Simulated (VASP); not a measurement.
# SnAs: electron bands

SnAs in the cubic space group Fm3̄m; a = 5.719 Å. These bands were computed with PBEsol in VASP (8 × 8 × 8 k-points). Zero is the Fermi level.

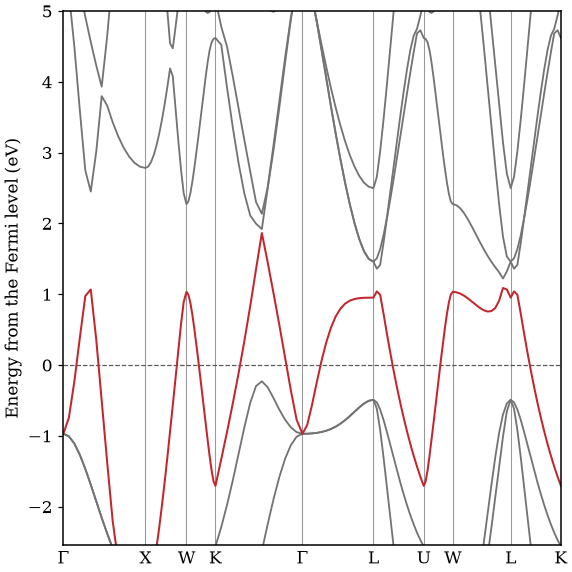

One band crosses the Fermi level on these lines, so there is no gap. It runs from −3.20 eV at X to 1.86 eV between Γ and K (about 47 % of the way from Γ). Spin–orbit coupling is left out; with Sn in the crystal it would split and shift some of these bands, gaps included.

Measured cost: 23 s on 2 MPI ranks of AMD EPYC 9R45 (Zen 5), shared host (VASP, SCF and bands, PBEsol, SnAs, 2 atoms, k-mesh 8×8×8, cutoff 400 eV).
